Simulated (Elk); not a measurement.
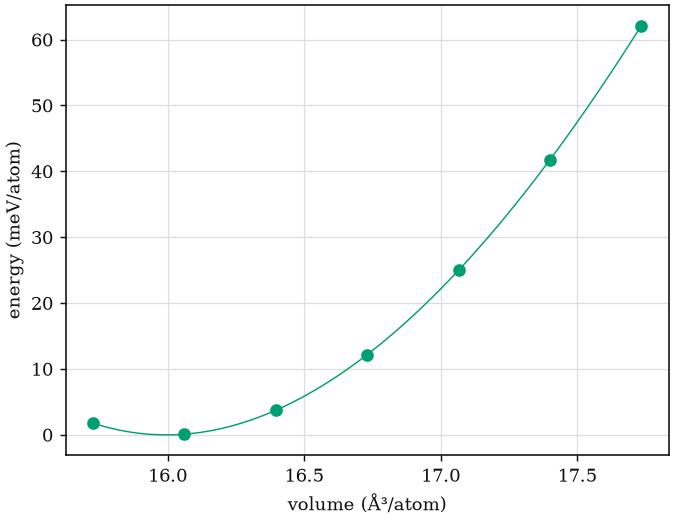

Plotted: energy against volume for Ti, space group Fm-3m (No. 225).

Structure:
```cif
data_structure
_symmetry_space_group_name_H-M 'P 1'
_symmetry_Int_Tables_number 1
_cell_length_a 2.8709
_cell_length_b 2.8709
_cell_length_c 2.8709
_cell_angle_alpha 60.000
_cell_angle_beta 60.000
_cell_angle_gamma 60.000
_cell_volume 16.73
loop_
_atom_site_label
_atom_site_type_symbol
_atom_site_fract_x
_atom_site_fract_y
_atom_site_fract_z
_atom_site_occupancy
Ti1 Ti 0.00000 0.00000 0.00000 1
```

How it was computed, with Elk 11.2.3 (patched build): all-electron LAPW DFT, no spin polarisation; energies at scaled volumes of the given cell, shape and fractions fixed, counted from the fit's minimum, third-order Birch-Murnaghan fit. Level: LDA.

k mesh 11×11×11; occupations Fermi–Dirac; smearing width 0.05 eV; potentials APW+lo converged; program settings rgkmax 10.

Q: What equilibrium volume and bulk modulus follow from the curve?

A: A third-order Birch–Murnaghan fit gives V0 = 15.99 Å³/atom, B0 = 124 GPa and B′ = 3.7.

The computed values:

```tsv
volume (Å³/atom)	energy (meV/atom)
15.73	1.78
16.06	0.10
16.40	3.74
16.73	12.16
17.07	24.98
17.40	41.74
17.73	62.10
```

Cost: the LDA equation of state behind this took 87 s of wall time on 2 threads of Arm Neoverse V1. Command: `OMP_NUM_THREADS=2 elk`. The host was shared, so the time is rough.
